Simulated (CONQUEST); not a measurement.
Band-structure run of RuSi

The run: band-structure run of RuSi (2 atoms in the cell). Method and program: Kohn-Sham DFT of a periodic cell, PW91, PseudoDojo NC LDA, no spin polarisation (CONQUEST 1.3).

The structure derives from a Materials Project entry. It belongs to a series of runs on one base structure; here: atoms moved at random by about 0.1 A.

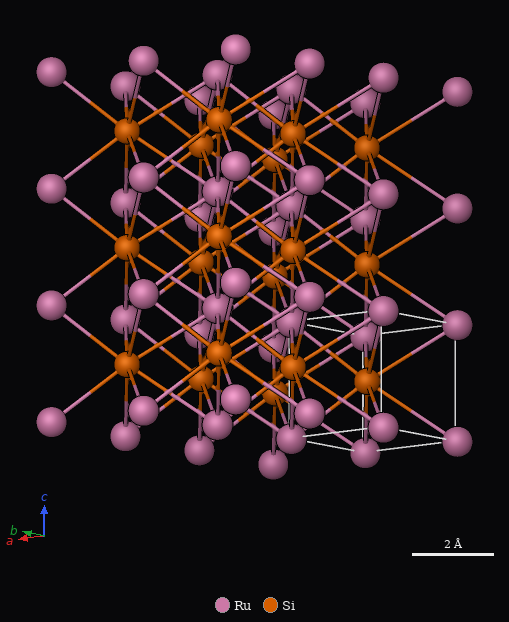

**Figure 1.** The structure as given in the input (ball-and-stick view of the cell of the calculation, repeated 2 × 3 × 3, seen at an oblique angle).

**Input**
```
IO.Title SiRu
IO.Coordinates coords.dat
IO.FractionalAtomicCoords F
IO.Iprint 2
IO.Iprint_init 1
General.NumberOfSpecies 2
General.PseudopotentialType hamann
General.FunctionalType -109134
General.DifferentFunctional T
AtomMove.TypeOfRun static
AtomMove.FullStress T
Grid.GridCutoff 120
DM.SolutionMethod diagon
Diag.MPMesh F
Diag.kT 0.00734986
minE.SCTolerance 1e-6
Diag.SmearingType 1
Diag.MPOrder 1
SC.MaxIters 100
minE.SelfConsistent F
General.LoadRho T
Diag.KspaceLines T
Diag.NumKptLines 6
Diag.NumKpts 8
IO.writeDOS T
%block ChemicalSpeciesLabel
1 101.070 Ru
2 28.090 Si
%endblock
%block Diag.KpointLines
0.000000 0.000000 0.000000
0.000000 0.500000 0.000000
0.000000 0.500000 0.000000
0.500000 0.500000 0.000000
0.500000 0.500000 0.000000
0.000000 0.000000 0.000000
0.000000 0.000000 0.000000
0.500000 0.500000 0.500000
0.500000 0.500000 0.500000
0.000000 0.500000 0.000000
0.500000 0.500000 0.000000
0.500000 0.500000 0.500000
%endblock
```

Command:
```bash
Conquest (self-consistent run, then this one in the same folder)
```

**The program's output**
```
Simulation cell dimensions:     5.5107 a0 x     5.5107 a0 x     5.5107 a0

      Atomic coordinates (a0)
         Atom         X         Y         Z  Species
            1    5.4081    5.4640    5.4664        1
            2    2.9588    2.8866    2.7541        2
    Using
        This calculation includes non-local pseudopotentials,
         with a maximum core radius of      7.83348326

    Job title: SiRu
    Job to be run: static calculation

    Ground state search:
      Support functions represented with PAO basis
      1:1 PAO to SF mapping
      Non-spin-polarised electrons
      Solving for the K matrix using diagonalisation
      Using order  1 Methfessel-Paxton smearing

    Integration grid size:     32 x   32 x   32

    Integration grid spacing:  0.172 a0 x 0.172 a0 x 0.172 a0

    Number of species:  2
    --------------------------------------------------------
    |   #  mass (au)  Charge (e)  SF Rad (a0)  NSF  Label  |
    --------------------------------------------------------
    |   1    101.070      16.000        8.094   19  Ru     |
    |   2     28.090       4.000        7.922   13  Si     |
    --------------------------------------------------------

    LibXC version:  6. 2. 2
    Using the GGA functional Perdew & Wang 91
    Using the GGA functional Perdew & Wang 91

           radial cut-off to be used is taken to be max PAO cut-off radius for this species:    7.833483

           greatest ang. mom. for making density from PAOs:  2

           radial cut-off to be used is taken to be max PAO cut-off radius for this species:    7.648730

           greatest ang. mom. for making density from PAOs:  2
    Minimum blocs/proc is      512. Maximum blocs/proc is      512
    set_atom_dens: In set_atomic_density, electrons :      20.000000000000
 matrix_size & matrix_size_padH =           32          32

    Screened ion int: energy:     -81.804563320875 Ha

          Proc:     0 findFermi_fixspin: Warning! Diag.NElecLess >= total number of electrons for spin channel  1 setting it equal to number of electrons, but this is slow and you may want to change it to something smaller.
          Harris-Foulkes Energy            :      -105.597402869243567 Ha
          GroundState Energy (kT --> 0)    :      -105.597762019364964 Ha
          Free Energy (E-TS)               :      -105.597941594425663 Ha
          DFT Total Energy                 :      -105.139893621894856 Ha
          Total number of electrons        :        20.000019716423594
      | Number of electrons      =        20.000020
      |* band energy as 2Tr[K.H] =       -21.418888431354624 Ha
      |  screened ion-ion energy =       -81.804563320874877 Ha
      |  Ha correction           =         0.684629318001407 Ha
      |  XC correction           =        -3.058580435015477 Ha
      | GS Energy with kT -> 0   =      -105.597762019364964 Ha
      | Free Energy as E-TS      =      -105.597941594425663 Ha
      |* Harris-Foulkes energy   =      -105.597402869243567 Ha
      |* DFT total energy        =      -105.139893621894856 Ha
      |  estimated accuracy      =        -0.457509247348710 Ha
    get_E_and_F: Change in energy during last step of electronic optimisation:  0.00000E+00

    BIBLIOGRAPHY: Please consider citing the following references in the conquest.bib file

    CONQUEST:         Bowler2002pt, Miyazaki2004, Nakata2020
    Basis:            Bowler2019
    DM:               Bowler:2006xr
    Pseudopotentials: Hamann2013, Bowler2019
    XC references from LibXC:
      J. P. Perdew. In P. Ziesche and H. Eschrig, editors, Proceedings of the 75. WE-Heraeus-Seminar and 21st Annual Internati
      J. P. Perdew, J. A. Chevary, S. H. Vosko, K. A. Jackson, M. R. Pederson, D. J. Singh, and C. Fiolhais.,  Phys. Rev. B 46
      J. P. Perdew. In P. Ziesche and H. Eschrig, editors, Proceedings of the 75. WE-Heraeus-Seminar and 21st Annual Internati
      J. P. Perdew, J. A. Chevary, S. H. Vosko, K. A. Jackson, M. R. Pederson, D. J. Singh, and C. Fiolhais.,  Phys. Rev. B 46

    Warnings written to file Conquest_warnings; please check
```

**File coords.dat**
```
    5.5106758377     0.0000000000     0.0000000000
    0.0000000000     5.5106758377     0.0000000000
    0.0000000000     0.0000000000     5.5106758377
2
  5.4080835857   5.4639783707   5.4664251108 1 T T T
  2.9587590067   2.8866297707   2.7541476129 2 T T T
```

**Results in brief**

| quantity | value |
| --- | --- |
| outcome | converged |
| space group (tolerance 0.01 Å) | P1 (1) |
| electrons treated | 20 |
| Fermi energy of the self-consistent step | −5.890 eV |
| gap on the band path | 0.00 eV |
| hardware | 1 thread of Intel Xeon (Granite Rapids), 64 GiB of memory available, shared host |
| wall time | 6.1 s |
| peak memory | 0.33 GiB |

**Notes**

Further notes kept with the run: read_and_write: Functional in input file differs to pseudopotential but proceeding: -109134 -1012. Points of doubt noted for this run: potential of other functional.
